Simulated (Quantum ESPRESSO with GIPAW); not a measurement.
# Reading a static ¹³C powder pattern: CCl₃

CCl₃, orthorhombic, space group Fmm2 (No. 42). The magnetic shielding tensors come from a GIPAW calculation (PBEsol, Quantum ESPRESSO), after the atoms had been relaxed in the given cell. The plot shows what the C site would give in a powder that doesn't spin, from the shielding tensor alone; couplings to other nuclei are left out, and 1.9 ppm of broadening is added. No reference line is used, so all values count from the isotropic shift.

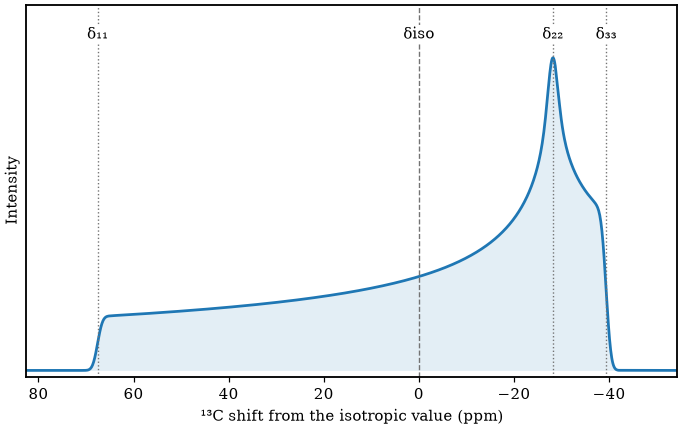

Each C atom has two Cl and one C at 1.37 to 1.70 Å. The pattern begins at δ₁₁ = 67.6 ppm, peaks at δ₂₂ = −28.2 ppm and ends at δ₃₃ = −39.4 ppm: the shifts with the field along each of the tensor's own axes. The span is 107.0 ppm and the skew −0.79. Fast spinning at the magic angle would gather all this into one line at zero, the mean of the three. The structure is taken as given: this run doesn't tell whether it is the form that the compound takes at room conditions.

Measured cost of this study's runs, whether or not they are used above (PBEsol, CCl3, 8 atoms, k-mesh 5×5×5, cutoff 55 Ry), all on 4 MPI ranks of Arm Neoverse V1, shared host:

| program | run | wall time |
| --- | --- | --- |
| Quantum ESPRESSO's pw.x | SCF | 1.9 min |
| Quantum ESPRESSO's gipaw.x | NMR shieldings | 20 min |

Each time is that of one step. Some steps read the files of earlier runs, which need not all be listed here.

[This study's Quantum ESPRESSO runs used a patched development version (8.0dev).]
